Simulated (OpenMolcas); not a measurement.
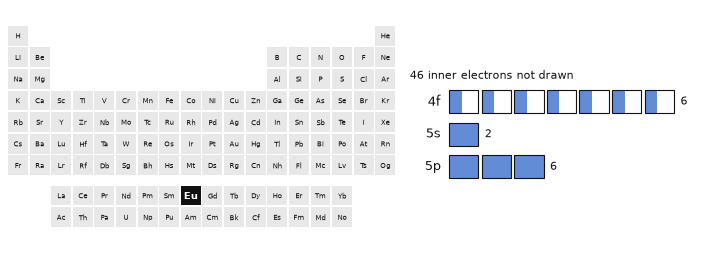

Left, the place of europium in the periodic table; right, the outer shells of the leading configuration of the lowest level: a box for each of the 2l + 1 orbitals, shaded by the share of the shell that is filled, with the electron count at the right.

# Eu³⁺: multiconfigurational calculation (part 1 of 2)

- system: Eu³⁺, among 8 point charges of −1.5 e at 2.55 Å, hexagonal bipyramid (D6h), axial distortion 1.17, whose field is part of the energies.
- method: state-averaged CASSCF, active space 6 electrons in the shell 4f, basis ANO-RCC-VTZP, DKH2 scalar Hamiltonian, spin-orbit coupling by RASSI with atomic mean-field integrals (OpenMolcas)

Output (extracts):
```
--- SEWARD ---
Basis set label: EU.ANO-RCC...8S7P5D3F2G1H.

      Electronic valence basis set:
      ------------------
      Associated Effective Charge  63.000000 au
      Associated Actual Charge     63.000000 au
      Nuclear Model: Point charge

      Shell  nPrim  nBasis  Cartesian Spherical Contaminant
         s      25       8        X
         p      22       7        X
         d      15       5                 X
         f      11       3                 X
         g       4       2                 X
         h       2       1                 X
                  Relativistic Douglas-Kroll-Hess integrals:
                    - DKH order of Hamiltonian: 2
                    - DKH order of Properties : 0
                  Atomic mean-field integrals
--- RASSCF ---
Wave function specifications:
      -----------------------------

      Number of closed shell electrons          54
      Number of electrons in active shells       6
      Max number of holes in RAS1 space          0
      Max nr of electrons in RAS3 space          0
      Number of inactive orbitals               27
      Number of active orbitals                  7
      Number of secondary orbitals              70
      Spin quantum number                      3.0
      State symmetry                             1
Orbital specifications:
      -----------------------

      Symmetry species                           1   2
                                                ag  au
      Frozen orbitals                            0   0
      Inactive orbitals                         15  12
      Active orbitals                            0   7
      RAS1 orbitals                              0   0
      RAS2 orbitals                              0   7
      RAS3 orbitals                              0   0
      Secondary orbitals                        36  34
      Deleted orbitals                           0   0
      Number of basis functions                 51  53
      Number of CSFs                             7
      Number of root(s) required                 7
      Iter CI   SX   CI       RASSCF       Energy    max ROT     max BLB   max BLB  Level Ln srch  Step   QN
          iter iter root      energy       change     param      element    value   shift minimum  type update
 Nr of preliminary CI iterations:   1
      Total energies have been shifted. Add               -10000.00 au
        1   1   13    0  -840.56723539    0.00E+00  -8.86E-02   10  23 2 -3.08E-01*  0.00   0.00    SX    NO
        2   1   14    0  -840.66617417   -9.89E-02* -6.99E-02   15  18 1  1.78E-01*  0.40   0.00    SX    NO
        3   1   14    0  -840.70459126   -3.84E-02* -5.28E-02    9  25 2  1.26E-01*  0.06   0.00    SX    NO
        4   1   15    0  -840.71385987   -9.27E-03*  4.59E-02   15  18 1  9.91E-02*  0.32   0.00    SX    NO
        5   1   14    0  -840.72392692   -1.01E-02*  1.78E-02    9  25 2  7.59E-02*  0.11   0.57    LS   YES
        6   1   12    0  -840.73733507   -1.34E-02* -1.55E-03    9  25 2  9.77E-03*  0.19   1.11    QN   YES
        7   1   10    0  -840.73746765   -1.33E-04*  2.31E-04   12  26 1  3.29E-04*  0.19   1.02    QN   YES
        8   1    8    0  -840.73746790   -2.46E-07*  1.12E-04   17  20 2  6.04E-05   0.19   0.87    QN   YES
        9   1    7    0  -840.73746792   -2.40E-08*  2.37E-05   12  25 2  1.78E-05   0.19   0.86    QN   YES
       10   1    5    0  -840.73746792   -2.01E-09   3.02E-06   14  37 2  3.26E-06   0.19   0.92    QN   YES
      Convergence after 10 iterations
       11   1    5    0  -840.73746792   -7.28E-11   3.02E-06   12  22 2 -9.65E-07   0.19   0.92    QN   YES
      Natural orbitals and occupation numbers for root  1
      sym 2:   0.000000   1.000000   1.000000   1.000000   1.000000   1.000000   1.000000
      Natural orbitals and occupation numbers for root  2
      sym 2:  -0.000000   1.000000   1.000000   1.000000   1.000000   1.000000   1.000000
      Natural orbitals and occupation numbers for root  3
      sym 2:   1.000000   1.000000   1.000000   1.000000   1.000000  -0.000000   1.000000
::    RASSCF root number  1 Total energy: -10840.74262516
::    RASSCF root number  2 Total energy: -10840.74220429
::    RASSCF root number  3 Total energy: -10840.73675128
::    RASSCF root number  4 Total energy: -10840.73675128
::    RASSCF root number  5 Total energy: -10840.73483084
::    RASSCF root number  6 Total energy: -10840.73483084
::    RASSCF root number  7 Total energy: -10840.73428179
--- RASSCF ---
Wave function specifications:
      -----------------------------

      Number of closed shell electrons          54
      Number of electrons in active shells       6
      Max number of holes in RAS1 space          0
      Max nr of electrons in RAS3 space          0
      Number of inactive orbitals               27
      Number of active orbitals                  7
      Number of secondary orbitals              70
      Spin quantum number                      2.0
      State symmetry                             1
Orbital specifications:
      -----------------------

      Symmetry species                           1   2
                                                ag  au
      Frozen orbitals                            0   0
      Inactive orbitals                         15  12
      Active orbitals                            0   7
      RAS1 orbitals                              0   0
      RAS2 orbitals                              0   7
      RAS3 orbitals                              0   0
      Secondary orbitals                        36  34
      Deleted orbitals                           0   0
      Number of basis functions                 51  53
      Number of CSFs                           140
      Number of root(s) required               140
      Iter CI   SX   CI       RASSCF       Energy    max ROT     max BLB   max BLB  Level Ln srch  Step   QN
          iter iter root      energy       change     param      element    value   shift minimum  type update
 Nr of preliminary CI iterations:   1
        1   1    0    0-10840.51442702    0.00E+00   0.00E+00   16  32 2 -1.79E-02*  0.00   0.00    SX    NO
      Natural orbitals and occupation numbers for root  1
      sym 2:   0.747710   0.916492   0.899614   0.924832   0.900370   0.834638   0.776344
      Natural orbitals and occupation numbers for root  2
      sym 2:   0.747698   0.834647   0.901039   0.924918   0.898935   0.916396   0.776367
      Natural orbitals and occupation numbers for root  3
      sym 2:   0.926204   0.878076   0.794005   0.758303   0.818331   0.914985   0.910097
::    RASSCF root number  1 Total energy: -10840.62801910
::    RASSCF root number  2 Total energy: -10840.62801910
::    RASSCF root number  3 Total energy: -10840.62677014
::    RASSCF root number  4 Total energy: -10840.62677014
::    RASSCF root number  5 Total energy: -10840.62603432
::    RASSCF root number  6 Total energy: -10840.61199789
::    RASSCF root number  7 Total energy: -10840.61199789
::    RASSCF root number  8 Total energy: -10840.61188331
::    RASSCF root number  9 Total energy: -10840.61186995
::    RASSCF root number 10 Total energy: -10840.61184866
::    RASSCF root number 11 Total energy: -10840.61184866
::    RASSCF root number 12 Total energy: -10840.61165549
::    RASSCF root number 13 Total energy: -10840.61147753
::    RASSCF root number 14 Total energy: -10840.61128574
::    RASSCF root number 15 Total energy: -10840.61128574
::    RASSCF root number 16 Total energy: -10840.61125983
::    RASSCF root number 17 Total energy: -10840.61125983
::    RASSCF root number 18 Total energy: -10840.61109123
::    RASSCF root number 19 Total energy: -10840.61109123
::    RASSCF root number 20 Total energy: -10840.61103211
::    RASSCF root number 21 Total energy: -10840.60978714
::    RASSCF root number 22 Total energy: -10840.60978714
::    RASSCF root number 23 Total energy: -10840.60782949
::    RASSCF root number 24 Total energy: -10840.60782949
::    RASSCF root number 25 Total energy: -10840.60590811
::    RASSCF root number 26 Total energy: -10840.60580375
::    RASSCF root number 27 Total energy: -10840.60465305
::    RASSCF root number 28 Total energy: -10840.60465305
::    RASSCF root number 29 Total energy: -10840.60420661
::    RASSCF root number 30 Total energy: -10840.60420661
--- RASSCF ---
Wave function specifications:
      -----------------------------

      Number of closed shell electrons          54
      Number of electrons in active shells       6
      Max number of holes in RAS1 space          0
      Max nr of electrons in RAS3 space          0
      Number of inactive orbitals               27
      Number of active orbitals                  7
      Number of secondary orbitals              70
      Spin quantum number                      1.0
      State symmetry                             1
Orbital specifications:
      -----------------------

      Symmetry species                           1   2
                                                ag  au
      Frozen orbitals                            0   0
      Inactive orbitals                         15  12
      Active orbitals                            0   7
      RAS1 orbitals                              0   0
      RAS2 orbitals                              0   7
      RAS3 orbitals                              0   0
      Secondary orbitals                        36  34
      Deleted orbitals                           0   0
      Number of basis functions                 51  53
      Number of CSFs                           588
      Number of root(s) required               162
      Iter CI   SX   CI       RASSCF       Energy    max ROT     max BLB   max BLB  Level Ln srch  Step   QN
          iter iter root      energy       change     param      element    value   shift minimum  type update
 Nr of preliminary CI iterations:   1
        1   1    0    0-10840.50714203    0.00E+00   0.00E+00   16  32 2 -2.06E-02*  0.00   0.00    SX    NO
      Natural orbitals and occupation numbers for root  1
      sym 2:   0.810720   0.863182   0.871126   0.874275   0.871126   0.863182   0.846389
      Natural orbitals and occupation numbers for root  2
      sym 2:   0.793259   0.872643   0.857197   0.889361   0.871802   0.872498   0.843239
      Natural orbitals and occupation numbers for root  3
      sym 2:   0.793252   0.872645   0.871816   0.889361   0.857142   0.872497   0.843287
::    RASSCF root number  1 Total energy: -10840.53400409
::    RASSCF root number  2 Total energy: -10840.53397459
::    RASSCF root number  3 Total energy: -10840.53397459
::    RASSCF root number  4 Total energy: -10840.53034180
::    RASSCF root number  5 Total energy: -10840.53031235
::    RASSCF root number  6 Total energy: -10840.53031235
::    RASSCF root number  7 Total energy: -10840.53022909
::    RASSCF root number  8 Total energy: -10840.53022909
::    RASSCF root number  9 Total energy: -10840.53015371
::    RASSCF root number 10 Total energy: -10840.52985518
::    RASSCF root number 11 Total energy: -10840.52969654
::    RASSCF root number 12 Total energy: -10840.52969654
::    RASSCF root number 13 Total energy: -10840.52936099
::    RASSCF root number 14 Total energy: -10840.52936099
::    RASSCF root number 15 Total energy: -10840.52890867
::    RASSCF root number 16 Total energy: -10840.52889706
::    RASSCF root number 17 Total energy: -10840.52831879
::    RASSCF root number 18 Total energy: -10840.52831879
::    RASSCF root number 19 Total energy: -10840.52760904
::    RASSCF root number 20 Total energy: -10840.52760904
::    RASSCF root number 21 Total energy: -10840.52680537
::    RASSCF root number 22 Total energy: -10840.52680504
::    RASSCF root number 23 Total energy: -10840.52600209
::    RASSCF root number 24 Total energy: -10840.52600209
::    RASSCF root number 25 Total energy: -10840.52537529
::    RASSCF root number 26 Total energy: -10840.52537529
::    RASSCF root number 27 Total energy: -10840.52444030
::    RASSCF root number 28 Total energy: -10840.52444030
::    RASSCF root number 29 Total energy: -10840.52441065
::    RASSCF root number 30 Total energy: -10840.52441065
```

(Continued in part 2.) Outcome of the run: converged.

Time and hardware: the OpenMolcas run behind this took 68 s (wall time) on one thread of Arm Neoverse V1. The command was `OMP_NUM_THREADS=1 MOLCAS_MEM=2252 MOLCAS_PROJECT=a pymolcas a.inp > a.log`. The host was shared, so the time is rough.
